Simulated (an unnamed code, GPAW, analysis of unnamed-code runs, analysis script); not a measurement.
# V_H in MgH2 (P4_2/mnm): levels and formation energies (GPAW)

Aim: transition levels and formation energies of V_H in MgH2 (P4_2/mnm), from a cell of 72 host atoms with 1 H taken out.

Main program and level: GPAW 26.7.0; GPAW plane-wave PAW DFT, PBEsol.

## Step 1: Starting point

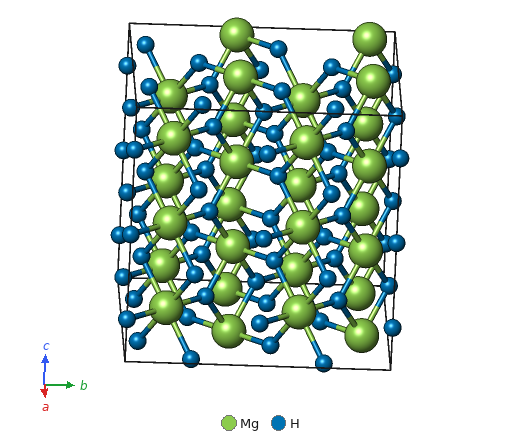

The starting structure, seen slightly off an axis (magnesium green, hydrogen blue). Bonds to atoms that aren't drawn are left out. Some periodic images of atoms are drawn too.

The cell holds 71 atoms: 24 Mg and 47 H. Cell: a = 8.954 Å, b = 8.954 Å, c = 9.023 Å, α = 90.0°, β = 90.0°, γ = 90.0°. It derives from MgH2 (space group P4_2/mnm). Nearest the centre at fractional (0.402, 0.598, 0.500): Mg25 at 1.93 Å, Mg67 at 1.95 Å, Mg61 at 1.95 Å, H47 at 2.48 Å, H32 at 2.74 Å, H27 at 2.74 Å, H34 at 2.74 Å, H28 at 2.74 Å.

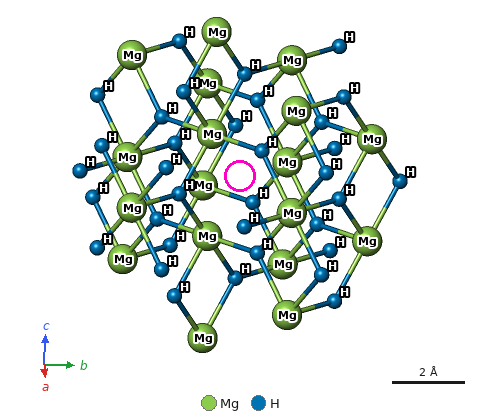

The atoms within 5 Å of the centre. A ring marks the centre wherever it is empty.

Structure file:

```xyz
71
Lattice="8.9544 0.0000 0.0000 0.0000 8.9544 0.0000 0.0000 0.0000 9.0232" Properties=species:S:1:pos:R:3 pbc="T T T"
Mg    2.2386    2.2386    1.5039
Mg    0.0000    0.0000    0.0000
H     3.1141    3.1141    0.0000
H     3.6017    0.8755    1.5039
H     1.3631    1.3631    0.0000
H     0.8755    3.6017    1.5039
Mg    2.2386    2.2386    4.5116
Mg    0.0000    0.0000    3.0077
H     3.1141    3.1141    3.0077
H     3.6017    0.8755    4.5116
H     1.3631    1.3631    3.0077
H     0.8755    3.6017    4.5116
Mg    2.2386    2.2386    7.5194
Mg    0.0000    0.0000    6.0155
H     3.1141    3.1141    6.0155
H     3.6017    0.8755    7.5194
H     1.3631    1.3631    6.0155
H     0.8755    3.6017    7.5194
Mg    2.2386    6.7158    1.5039
Mg    0.0000    4.4772    0.0000
H     3.1141    7.5913    0.0000
H     3.6017    5.3527    1.5039
H     1.3631    5.8403    0.0000
H     0.8755    8.0789    1.5039
Mg    2.2386    6.7158    4.5116
Mg    0.0000    4.4772    3.0077
H     3.1141    7.5913    3.0077
H     1.3631    5.8403    3.0077
H     0.8755    8.0789    4.5116
Mg    2.2386    6.7158    7.5194
Mg    0.0000    4.4772    6.0155
H     3.1141    7.5913    6.0155
H     3.6017    5.3527    7.5194
H     1.3631    5.8403    6.0155
H     0.8755    8.0789    7.5194
Mg    6.7158    2.2386    1.5039
Mg    4.4772    0.0000    0.0000
H     7.5913    3.1141    0.0000
H     8.0789    0.8755    1.5039
H     5.8403    1.3631    0.0000
H     5.3527    3.6017    1.5039
Mg    6.7158    2.2386    4.5116
Mg    4.4772    0.0000    3.0077
H     7.5913    3.1141    3.0077
H     8.0789    0.8755    4.5116
H     5.8403    1.3631    3.0077
H     5.3527    3.6017    4.5116
Mg    6.7158    2.2386    7.5194
Mg    4.4772    0.0000    6.0155
H     7.5913    3.1141    6.0155
H     8.0789    0.8755    7.5194
H     5.8403    1.3631    6.0155
H     5.3527    3.6017    7.5194
Mg    6.7158    6.7158    1.5039
Mg    4.4772    4.4772    0.0000
H     7.5913    7.5913    0.0000
H     8.0789    5.3527    1.5039
H     5.8403    5.8403    0.0000
H     5.3527    8.0789    1.5039
Mg    6.7158    6.7158    4.5116
Mg    4.4772    4.4772    3.0077
H     7.5913    7.5913    3.0077
H     8.0789    5.3527    4.5116
H     5.8403    5.8403    3.0077
H     5.3527    8.0789    4.5116
Mg    6.7158    6.7158    7.5194
Mg    4.4772    4.4772    6.0155
H     7.5913    7.5913    6.0155
H     8.0789    5.3527    7.5194
H     5.8403    5.8403    6.0155
H     5.3527    8.0789    7.5194
```

Known beforehand: the electronic dielectric constant, (4.16, 4.16, 4.21), and the static one, (11.89, 11.89, 8.50), computed on the host (DFPT, PBEsol (unnamed code)).

The cell's shortest repeat is 9.0 Å.

## Step 2: GPAW: the charge states

Each charge needs its own total energy at its own relaxed structure. GPAW starts from the structures that the unnamed code relaxed in the same cell. A uniform background keeps charged cells neutral.

Method: GPAW plane-wave PAW DFT, PBEsol. One state in full; the table below says how the others differ.

run.py reads:

```python
import numpy as np
from ase.io import read, write
from ase.parallel import parprint, world
from gpaw import GPAW, PW
from gpaw import setup_paths
from ase.optimize import BFGS

setup_paths.insert(0, '.')
atoms = read('structure.xyz')
calc = GPAW(mode=PW(550),
            xc='PBEsol',
            kpts=[[0.25, 0.25, 0.25]],
            charge=-1,
            occupations={'name': 'fermi-dirac', 'width': 0.001},
            nbands=152,
            convergence={'density': 1e-05, 'forces': 0.001},
            maxiter=150,
            symmetry='off',
            txt='gpaw.txt')
atoms.calc = calc
opt = BFGS(atoms, trajectory='relax.traj', logfile='-')
done = opt.run(fmax=0.02, steps=80)
parprint('Converged:', done)
energy = atoms.get_potential_energy()
forces = atoms.get_forces()
parprint(f'Energy: {energy:.6f} eV, largest force {np.linalg.norm(forces, axis=1).max():.4f} eV/A')
calc.write('gs.gpw')
write('final.xyz', atoms)
for s in range(calc.get_number_of_spins()):
    parprint('Levels (eV), spin', s, calc.get_eigenvalues(kpt=0, spin=s)[-16:].round(3))
field = calc.get_electrostatic_potential()
if world.rank == 0:
    np.save('potential.npy', field)
field = calc.get_pseudo_density()
if world.rank == 0:
    np.save('density.npy', field)
```

structure.xyz reads:

```xyz
71
Lattice="8.95437030577849 5.506637076789694e-35 0.0 2.753318538394847e-35 8.95437030577849 0.0 0.0 0.0 9.023222099022437" Properties=species:S:1:pos:R:3 pbc="T T T"
Mg       2.24008081       2.22424646       1.50412298
Mg      -0.02622150       0.02578909      -0.00181171
[... 6 atom lines left out ...]
H        3.13108470       3.07332191       2.96912062
[... 5 atom lines left out ...]
H        3.15317476       3.04750572       6.05520173
[... 9 atom lines left out ...]
Mg       2.44220556       6.51068280       4.51008744
[... 1 atom line left out ...]
H        3.08181733       7.63446302       2.96138911
H        1.32250070       5.86578674       2.96195289
[... 3 atom lines left out ...]
H        3.09224911       7.62815858       6.05855309
[... 1 atom line left out ...]
H        1.31682299       5.87532504       6.05855149
[... 12 atom lines left out ...]
H        5.37867711       3.57514446       4.51007800
[... 13 atom lines left out ...]
Mg       4.39064259       4.56906684       3.08102126
[... 2 atom lines left out ...]
H        5.90491430       5.80162061       2.96383531
[... 2 atom lines left out ...]
Mg       4.38429859       4.56331103       5.93833075
[... 2 atom lines left out ...]
H        5.87847315       5.82427726       6.05023956
H        5.37297837       8.08595910       7.52814240
```

Command:

```bash
gpaw-setup -f PBEsol H Mg
OMP_NUM_THREADS=1 mpirun -n 4 gpaw python run.py > stdout
```

The program printed:

```text
[shortened: banners, details of potentials and solvers, and blank lines are left out]
Input parameters:
  mode=PW(ecut=550.0),
  charge=-1,
  convergence={'density': 1e-05, 'forces': 0.001},
  kpts=KPoints(kpts=array([[0.25, 0.25, 0.25]])),
  maxiter=150,
  nbands=152,
  occupations=Occupations(name='fermi-dirac', width=0.001),
  symmetry=Symmetry(point_group=False, time_reversal=False),
  xc=XC(name='PBEsol')
Atoms  # Å, Bohr magnetons
|    | symbol |         x |         y |         z |    initial magnetic moments |
|  0 |     Mg |  2.240081 |  2.224246 |  1.504123 | ( 0.0000,  0.0000,  0.0000) |
[...]
Unit cell  # Å
| periodic |        x |        y |        z |  lengths |    angles |
|      yes | 8.954370 | 0.000000 | 0.000000 | 8.954370 | 90.000000 |
|      yes | 0.000000 | 8.954370 | 0.000000 | 8.954370 | 90.000000 |
|      yes | 0.000000 | 0.000000 | 9.023222 | 9.023222 | 90.000000 |
Number of symmetries: 1
|   | kind |            matrix            |
| 0 |  E   |  1, 0, 0,  0, 1, 0,  0, 0, 1 |
BZ-sampling:
  Number of BZ points: 1
  Number of IBZ points: 1
K-points  # in reciprocal-cell coordinates
|   |                                coordinates |     weight |
| 0 | (  0.25000000,   0.25000000,   0.25000000) | 1.00000000 |
Plane wave coefficients: 21196
Cutoff: 550.0 eV
Spin-components: 1 (collinear spins)
Bands:           152
Projectors:      261
Spin-degeneracy: 2
Datatype:        complex128
Density:
  Valence electrons: 287.0
  Components: 1
  Grid points: [49 49 49]
  Charge: -1.0  # |e|
Potential:
  Grid points: [49 49 49]
species:
  Mg:
    valence: 10
[...]
|    s |        |      20.878 |    0.476 |
    |    p |        |       0.000 |    0.476 |
    Using partial waves for H as LCAO basis
Reference energy: -131079.935356  # eV
eigensolver:
  Converge bands: occupied
  niter=2
density mixing:
  MSR1-Mixer
  Pratt-step length: 0.05
  Old densities: 10
  SVD Regularization: 0.005
  Good broyden scale: 1.0
  Trust region scale: 1.0
  Backstep threshold: 4.0
  History deletion threshold: 6.0
  Fourier metric: weight=20.0, sigma=0.015
occupation numbers:
  Fermi-Dirac:
    width: 0.0010  # eV
poisson solver:
  ecut: 4400.0  # eV
  uniform background charge: -1.0  # electrons
xc functional:
Initialization done in: 6.702 s
convergence criteria:
maximum number of iterations: 150
SCF iterations
|iter     | |      energy | eigst |  dens |force |
|iter:   1| | -225.665172 | +0.35 |       |      |
|iter:   2| | -224.167246 | -1.11 | -0.96 |      |
|iter:   3| | -213.005338 | -0.17 | -0.99 |      |
|iter:   4| | -212.809896 | -1.16 | -1.65 |      |
[...]
|iter:  10| | -212.833433c| -6.41 | -5.09c|      |
|iter:  11| | -212.833433c| -7.08 | -5.42c|      |
|iter:  12| | -212.833433c| -7.55c| -5.95c|      |
|iter:  13| | -212.833433c| -7.87c| -6.55c|-4.73c|
Converged in 13 steps
[...]
Energy contributions relative to reference atoms: (reference = -131079.935356)
Energy contributions:
  Kinetic:         144.835036
  Coulomb:        -122.658740
  Zero:             -1.147058
  External:          0.000000
  Xc:             -233.862670
  Entropy:          -0.000000
[...]
Free energy:    -212.833433
  Extrapolated:   -212.833433
[...]
Fermi level: 3.263
[...]
| band index |      eig [eV] | occ [0-2] |
|          0 |       -73.192 |     2.000 |
[...]
Gap: 1.352 eV
[...]
Forces  # eV/Ang
|        x |        y |        z |
| -0.00494 | -0.00597 | -0.00065 |  # Mg   0
[key lines of the parts left out:]
dipole moment: (-54.368555, 45.366110, 38.849281)  # |e|*Ang
```

Wall time 92 s (4 MPI ranks of Arm Neoverse N1, shared host); peak memory 1.6 GiB.

The runs, on 4 MPI ranks of Arm Neoverse N1, shared host:

```tsv
charge	moment held (μB)	k-points	occupations	outcome	force calls	largest force component (eV/Å)	time
−1	no spin	one point at (¼, ¼, ¼)	0.001 eV wide	converged	1	0.0096	92 s
+1	no spin	one point at (¼, ¼, ¼)	0.001 eV wide	converged	1	0.0082	91 s
0	1	one point at (¼, ¼, ¼)	0.001 eV wide	converged	1	0.0053	3 min
```

## Step 3: Corrections and levels

A charged cell interacts with its periodic copies and the background. The energy of a point charge, screened by the host's static dielectric constant, removes the leading part. The potential at far atoms (Gaussian weight of 0.7 Å), less the host's and less the model's, gives a shift, which enters times the charge.

The host is the defect-free supercell at the same k-points; band edges come from the unit cell, dense mesh. Chemical potentials: H (H2 molecule) and Mg (hcp), in the same program.

GPAW, by state, in eV:

```tsv
charge	moment (μB)	energy over the host, electrons at the valence top	point-charge term	shift at far sites	its spread	correction
−1	0	7.423	0.212	0.032	0.061	0.180
0	1	4.718	0.000	-0.009	0.011	0.000
+1	0	2.103	0.212	-0.042	0.074	0.170
```

Potentials at atomic sites for charge −1, some of the atoms:

```tsv
atom	distance from the model charge, at the starting site (Å)	potential less the host's (eV)	point-charge model (eV)
Mg25	1.639	0.421	0.462
H9	2.792	-0.026	0.089
H15	2.810	-0.038	0.087
H65	3.234	-0.061	0.064
H29	3.752	0.582	0.015
Mg49	3.996	-0.079	-0.008
H71	4.439	-0.081	-0.070
Mg13	4.547	-0.083	-0.072
H62	4.813	0.054	-0.045
H52	4.861	-0.025	-0.047
H3	5.066	-0.048	-0.086
Mg48	5.311	-0.073	-0.095
H57	5.402	-0.124	-0.079
H56	6.425	-0.151	-0.114
H39	7.000	0.088	-0.109
```

Levels between the charges obtained, the lowest state of each, in eV from the valence top:

```tsv
level	corrected	uncorrected
(+1/0)	2.446	2.615
(0/−1)	2.885	2.705
```

Limit set by the element alone; other compounds of these elements are not counted. Chemical potentials from the elements' reference states: H 0.00 eV, Mg -0.63 eV. Formation energy by charge state (H-rich; gap 3.52 eV):

```tsv
charge	at valence top (eV)	at conduction bottom (eV)	correction included (eV)
+1	-1.09	2.43	0.17
0	1.36	1.36	0.00
−1	4.24	0.72	0.18
```

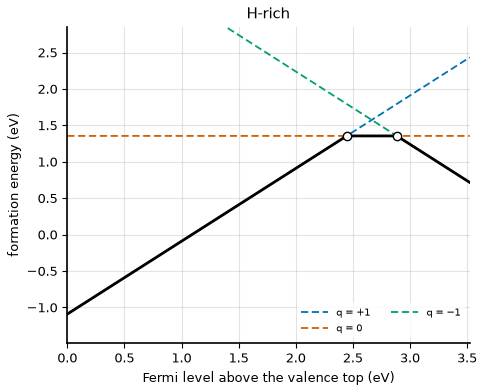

Formation energy against Fermi level; the thick line follows the lowest charge state and circles mark the transition levels.

Limit set by the element alone; other compounds of these elements are not counted. Chemical potentials from the elements' reference states: Mg 0.00 eV, H -0.31 eV. Formation energy by charge state (Mg-rich; gap 3.52 eV):

```tsv
charge	at valence top (eV)	at conduction bottom (eV)	correction included (eV)
+1	-1.41	2.12	0.17
0	1.04	1.04	0.00
−1	3.93	0.40	0.18
```

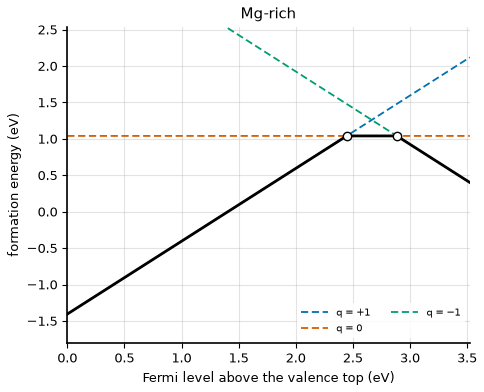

Formation energy against Fermi level; the thick line follows the lowest charge state and circles mark the transition levels.

## Step 4: Summary of results

* gap of the host: 3.52 eV
* level (plus 1/0): 2.45 eV above the valence top
* level (0/minus 1): 2.89 eV above the valence top
* formation energy at charge plus 1, Fermi level at the valence top, the exchanged atoms from their elements: -1.09 eV
* formation energy at charge 0, Fermi level at the valence top, the exchanged atoms from their elements: 1.36 eV
* formation energy at charge minus 1, Fermi level at the valence top, the exchanged atoms from their elements: 4.24 eV

What this shows: With GPAW, V_H has (+1/0) at 2.45 and (0/−1) at 2.89 eV above the valence top, in a gap of 3.52 eV (charges −1 to +1 were run). The largest correction, 0.180 eV at charge −1, is 0.212 eV from the point charge and -0.032 eV from the shift. Under H-rich conditions the lowest formation energy of the charges run is negative for Fermi levels from 0.00 to 1.09 eV. Under Mg-rich conditions the lowest formation energy of the charges run is negative for Fermi levels from 0.00 to 1.40 eV. The elemental reference is the H2 molecule, taken at 0 K, with no correction of the binding and no zero-point energy. What this leaves open: one k-point off the zone centre stands for the whole zone; periodic copies of the defect are only 9.0 Å apart; PBEsol makes the gap too small and tends to spread out bound carriers.

[Logs are printed without paths, hosts, clocks, repeated set-up lines and the standing remarks that a program may print on its own settings, such as how far it seeks lower states.]

[Hosts, paths, dates, database ids (printed as entryN), source tags and the programs' standing remarks are cut or masked in the printed files.]

[Where a table of states has a column of steps, it counts the stored structures, which are thinned; the runs took as many ionic steps or more.]

[For some hosts the program warned that the k-mesh of the response run may be too coarse for force constants and the static dielectric constant; such warnings are not shown here.]
